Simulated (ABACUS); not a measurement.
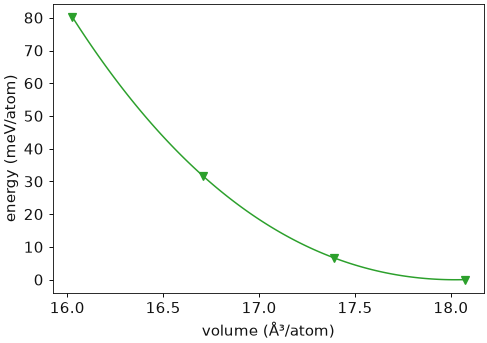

Plotted: energy against volume for Ag, space group Fm-3m (No. 225).

The given structure:
```yaml
crystal:
  lattice:
    - [0.00000, 2.04275, 2.04275]
    - [2.04275, 0.00000, 2.04275]
    - [2.04275, 2.04275, 0.00000]
  atoms:
    - { symbol: Ag, position: [0.00000, 0.00000, 0.00000] }
```

Computed with ABACUS 3.10.1: DFT in plane waves or numerical atomic orbitals with pseudopotentials, no spin polarisation; energies at scaled volumes of the given cell, shape and fractions fixed, counted from the fit's minimum, third-order Birch-Murnaghan fit. Level: B86bPBE.

- k mesh: 9×9×9
- occupations: Fermi–Dirac
- smearing width: 0.05 eV
- potentials: PseudoDojo NC SR 0.5 PBE standard
- wave cutoff: 1116 eV
- density cutoff: 4463 eV
- program settings: basis pw

From this curve and the settings, what does the calculation give for the pressure at the same points?

The pressure falls from 14.58 GPa at volume 16.03 Å³/atom to −0.40 GPa at 18.07 Å³/atom, and changes sign near 18.00 Å³/atom.

```json
{"volume (Å³/atom)": "16.03", "pressure (GPa)": "14.58"}
{"volume (Å³/atom)": "16.71", "pressure (GPa)": "8.31"}
{"volume (Å³/atom)": "17.39", "pressure (GPa)": "3.46"}
{"volume (Å³/atom)": "18.07", "pressure (GPa)": "-0.40"}
```

Limits of the calculation: the fit and the printed pressures don't fully agree, or the minimum lies near the end of the range.

Cost: 4 of the runs behind this (B86bPBE equation of state) took 3.3 to 6.9 s of wall time each, on 4 MPI ranks of Intel Xeon Platinum 8259CL (Skylake/Cascade Lake). The hosts were shared with other jobs.
